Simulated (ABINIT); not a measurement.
# Quasiparticle gap of BaO (Fm-3m) in ABINIT, part 3 of 3

Aim: the G0W0 gap of BaO (Fm-3m) on PBE with spin-orbit coupling, step by step.

ABINIT 10.8.3; PBE and many-body steps on it, plane waves. Known limits of the many-body steps: not at the basis limit; screening head approximate; coarse k mesh.

So far. Step 4 (Empty states on the mesh, 4×4×4 mesh, 78 bands): On this mesh the gap is 1.888 eV. Step 5 (Screening, 4×4×4 mesh, 72 bands, screening to 98 eV): Local fields lower ε∞ by 9 %. On a Γ-centred mesh this coarse the value itself is usually too large, while a short band sum pulls it down.

The database entry behind the starting cell differs from later determinations by our own check (about 0.7 % short), so it need not match the best structure at ambient conditions.

### Step 6. Self-energy, 4×4×4 mesh, 72 bands, screening to 98 eV

The self-energy is evaluated for the states that the input lists, and the levels follow from it, in one-shot runs by the linearised quasiparticle equation.

This step: G0W0 on PBE with spin-orbit coupling, plane waves, norm-conserving pseudopotentials.

File run.abi:

```
acell 3*1.0 Angstrom
rprim 
  -0.000000000000 2.750000000000 2.750000000000
  2.750000000000 -0.000000000000 2.750000000000
  2.750000000000 2.750000000000 -0.000000000000
ntypat 2
znucl 56 8
natom 2
typat 1 2
xred 
  0.000000000000 0.000000000000 0.000000000000
  0.500000000000 0.500000000000 0.500000000000
pp_dirpath "pseudos"
pseudos "Ba.upf, O.upf"
ecut 36
nspinor 2
ngkpt 4 4 4
nshiftk 1
shiftk 0 0 0
kptopt 1
chksymbreak 0
istwfk *1
occopt 1
irdwfk 1
optdriver 4
nband 72
gwcalctyp 0
ecutsigx 36
symsigma 0
nkptgw 2
kptgw 
  0.5000000000 0.5000000000 0.0000000000
  0.0000000000 0.0000000000 0.0000000000
bdgw 
  13 20
  13 22
ecuteps 3.6
irdscr 1
ppmodel 1
indata_prefix "in"
outdata_prefix "out"
tmpdata_prefix "tmp"
```

Launch:

```sh
$ OMP_NUM_THREADS=1 mpirun -n 4 abinit run.abi > log
```

Numbers of over 12 decimals in the logs are rounded to 6 here.

Output:

```text
.Version 10.8.3 of ABINIT. v10.8.2 released Aug 2026.

 Symmetries : space group Fm -3 m (#225); Bravais cF (face-center cubic)
[... echo of the input left out ...]
== DATASET  1 ==================================================================
-   mpi_nproc: 4, omp_nthreads: 1 (-1 if OMP is not activated)

--- !DatasetInfo
iteration_state: {dtset: 1, }
dimensions: {natom: 2, nkpt: 8, mband: 72, nsppol: 1, nspinor: 2, nspden: 1, mpw: 2914, }
cutoff_energies: {ecut:  36.0, pawecutdg:  -1.0, }
electrons: {nelect:   1.60000000E+01, charge:   0.00000000E+00, occopt:   1.00000000E+00, tsmear:   1.00000000E-02, }

 SIGMA: Calculation of the GW corrections

 Based on a program developped by R.W. Godby, V. Olevano, G. Onida, and L. Reining.
 Incorporated in ABINIT by V. Olevano, G.-M. Rignanese, and M. Torrent.
.Using double precision arithmetic ; gwpc =  8

[... cell and pseudopotentials left out ...]
--------------------------------------------------------------------------------

 ==== K-mesh for the wavefunctions ====
 Number of points in the irreducible wedge :     8
[... list of points left out ...]
 Together with 48 symmetry operations and time-reversal symmetry
 yields    64 points in the full Brillouin Zone.

 ==== Q-mesh for screening function ====
 Number of points in the irreducible wedge :     8
[... list of points left out ...]
 Together with 48 symmetry operations and time-reversal symmetry
 yields    64 points in the full Brillouin Zone.

 vcoul_init : cutoff-mode = AUXILIARY_FUNCTION
 q-points for optical limit:   1
     1)      0.000010    0.000020    0.000030
 setmesh: FFT mesh size selected  =    40x   40x   40
          total number of points  =        64000

 Number of electrons calculated from density =   16.0000; Expected =   16.0000
 average of density, n =  0.057003
 r_s =    1.6119
 omega_plasma =   23.0305 [eV]

 === KS Band Gaps ===
  >>>> For spin  1
   Minimum direct gap =   1.8880 [eV], located at k-point      :   0.5000  0.5000  0.0000
   Fundamental gap    =   1.8880 [eV], Top of valence bands at :   0.5000  0.5000  0.0000
                                       Bottom of conduction at :   0.5000  0.5000  0.0000
 SIGMA fundamental parameters:
 PLASMON POLE MODEL  1
 number of plane-waves for SigmaX                 2891
 number of plane-waves for SigmaC and W             89
 number of plane-waves for wavefunctions          2891
 number of bands                                    72
 number of independent spin polarizations            1
 number of spinorial components                      2
 number of k-points in IBZ                           8
 number of q-points in IBZ                           8
 number of symmetry operations                      48
 number of k-points in BZ                           64
 number of q-points in BZ                           64
 number of frequencies for dSigma/dE                 9
 frequency step for dSigma/dE [eV]                0.25
 number of omega for Sigma on real axis              0
 max omega for Sigma on real axis  [eV]           0.00
 zcut for avoiding poles [eV]                     0.10

 EPSILON^-1 parameters (SCR file):
 dimension of the eps^-1 matrix on file             89
 dimension of the eps^-1 matrix used                89
 number of plane-waves for wavefunctions          2891
 number of bands                                    72
 number of q-points in IBZ                           8
 number of frequencies                               2
 number of real frequencies                          1
 number of imag frequencies                          1

 matrix elements of self-energy operator (all in [eV])

 Perturbative Calculation

--- !SelfEnergy_ee
iteration_state: {dtset: 1, }
kpoint     : [   0.500,    0.500,    0.000, ]
spin       : 1
KS_gap     :    1.888
QP_gap     :    2.672
Delta_QP_KS:    0.784
data: !SigmaeeData |
     Band     E0 <VxcDFT>   SigX SigC(E0)      Z dSigC/dE  Sig(E)    E-E0       E
       13   5.648 -18.678 -23.548   4.706   0.773  -0.293 -18.804  -0.127   5.521
       14   5.648 -18.678 -23.548   4.706   0.773  -0.293 -18.804  -0.127   5.521
       15   5.827 -18.723 -23.470   4.607   0.777  -0.288 -18.832  -0.109   5.718
       16   5.827 -18.723 -23.470   4.607   0.777  -0.288 -18.832  -0.109   5.718
       17   7.715  -8.669  -4.497  -3.375   0.846  -0.181  -7.994   0.675   8.389
       18   7.715  -8.669  -4.497  -3.375   0.846  -0.181  -7.994   0.675   8.389
       19  11.865 -11.621  -6.687  -3.497   0.837  -0.194 -10.417   1.204  13.068
       20  11.865 -11.621  -6.687  -3.497   0.837  -0.194 -10.417   1.204  13.068

--- !SelfEnergy_ee
iteration_state: {dtset: 1, }
kpoint     : [   0.000,    0.000,    0.000, ]
spin       : 1
KS_gap     :    4.064
QP_gap     :    4.868
Delta_QP_KS:    0.804
data: !SigmaeeData |
     Band     E0 <VxcDFT>   SigX SigC(E0)      Z dSigC/dE  Sig(E)    E-E0       E
       13   5.375 -18.453 -23.503   4.821   0.770  -0.299 -18.630  -0.176   5.199
       14   5.375 -18.453 -23.503   4.821   0.770  -0.299 -18.630  -0.176   5.199
[...]
18   9.440  -9.185  -4.941  -3.500   0.843  -0.186  -8.558   0.627  10.067
       19  10.448  -9.842  -4.966  -3.617   0.842  -0.188  -8.783   1.059  11.508
       20  10.448  -9.842  -4.966  -3.617   0.842  -0.188  -8.783   1.059  11.508
       21  10.448  -9.842  -4.968  -3.615   0.842  -0.188  -8.783   1.059  11.507
       22  10.448  -9.842  -4.968  -3.615   0.842  -0.188  -8.783   1.059  11.507

== END DATASET(S) ==============================================================
================================================================================

 -outvars: echo values of variables after computation  --------
           etotal      0.0000000000E+00
            nband          72
             nkpt           8
          spgroup         225
 [... the other variables as echoed above ...]

 Calculation completed.
```

Run time: 39 s. Hardware: 4 MPI ranks of Arm Neoverse V1, shared host; peak memory 0.97 GiB.

This step gave:

* G0W0 gap on the points computed: 2.671 eV
* starting gap on the mesh: 1.888 eV
* k of the valence top: 0.5, 0.5, 0
* k of the conduction bottom: 0.5, 0.5, 0
* Z at the valence top: 0.777
* Z at the conduction bottom: 0.846
* least direct G0W0 gap on the computed points: 2.671 eV

The gap on the mesh goes from 1.89 eV to 2.67 eV, a correction of +0.78 eV.

Limits: finite bands, cutoff and mesh; screening head approximate; coarse k mesh. v1 is the top filled band, c1 the lowest empty one. The levels before and after the correction (eV, zero at the valence-band top of each column):

```csv
,conduction bottom,valence top
Kohn-Sham,1.89,0.00
G0W0,2.67,0.00
```

```csv
,level,energy (eV)
Kohn-Sham,(0.5 0.5 0) v4-v3,-0.179
Kohn-Sham,(0.5 0.5 0) v2-v1,0.000
Kohn-Sham,(0.5 0.5 0) c1-c2,1.888
Kohn-Sham,(0.5 0.5 0) c3-c4,6.038
G0W0,(0.5 0.5 0) v4-v3,-0.197
G0W0,(0.5 0.5 0) v2-v1,0.000
G0W0,(0.5 0.5 0) c1-c2,2.671
G0W0,(0.5 0.5 0) c3-c4,7.350
```

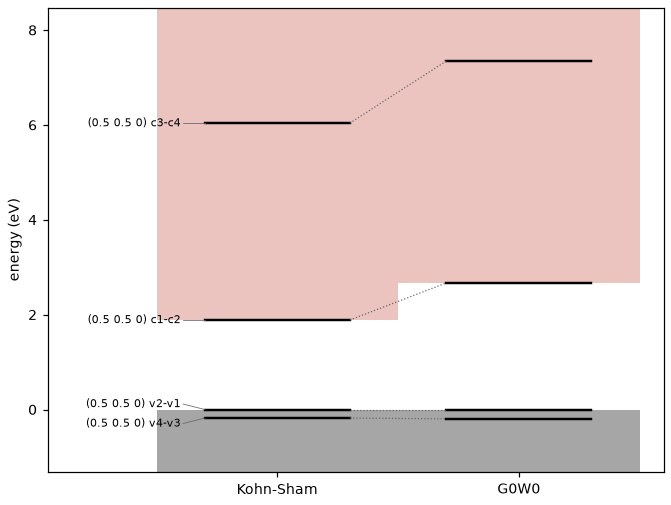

Levels before and after the correction. Shaded: valence and conduction bands.

### Step 7. Where the time went

Times are wall times on 4 MPI ranks of Arm Neoverse V1, shared host, good to a factor of about two.

```csv
step,time,share,memory (GiB)
ground state,37 s,23 %,0.34
bands along the symmetry lines,27 s,17 %,0.34
empty states on the mesh,31 s,20 %,0.34
screening,25 s,15 %,0.84
self-energy,39 s,25 %,0.97
```

### Step 8. What came out

```yaml
pbe_gap: 1.89 eV, direct
g0w0_gap_on_the_mesh: 2.67 eV
gw_settings: 4×4×4 mesh, 72 bands, screening to 98 eV, Godby-Needs plasmon pole
known_limits: not at the basis limit; screening head approximate; coarse k mesh
```

G0W0 moves the gap on the mesh from 1.89 eV to 2.67 eV (+0.78 eV), with Z of 0.78 and 0.85 at the edges. Local fields lower the RPA ε∞ on this mesh from 5.06 to 4.62; a Γ-centred mesh this coarse tends to raise both, most where the direct gap is narrow, while a short band sum lowers them. Only 2 of the mesh's irreducible points were corrected, so a valley elsewhere could overtake. Bands and cutoff are finite, so the gap is not at the basis limit. The miss can reach some tenths of an eV and take either sign; the mesh is an error of its own. In the G0W0 run levels were corrected at 2 k points alone, so a gap called «on the mesh» is the least over those, and an edge elsewhere would be missed. The 4×4×4 mesh is coarse for this cell, which bears on the long-range parts of exchange and screening. The long-wavelength limit of the screening leaves out the non-local commutator, which shifts ε∞.

[Paths, hosts, dates, memory and timing lines, banners, echoed tables and standing remarks are left out of the program output.]

[Logs are printed without paths, hosts, clocks, repeated set-up lines and the standing remarks that a program may print on its own settings, such as how far it seeks lower states.]

[Runs of the session that timed out or met a known fault of the program may be left out.]

[Hosts, paths, dates, database ids (printed as entryN), source tags and the programs' standing remarks are cut or masked in the printed files.]

[G0W0 gaps are taken among the corrected bands and points alone; a level outside them can change the order at an edge.]

[Where the unnamed code stands beside ABINIT at settings called matched, ABINIT's density can come from a denser mesh and the files from another edition; pairs whose starting gaps differed by over 0.03 eV were left out, so agreement reads better than it is.]
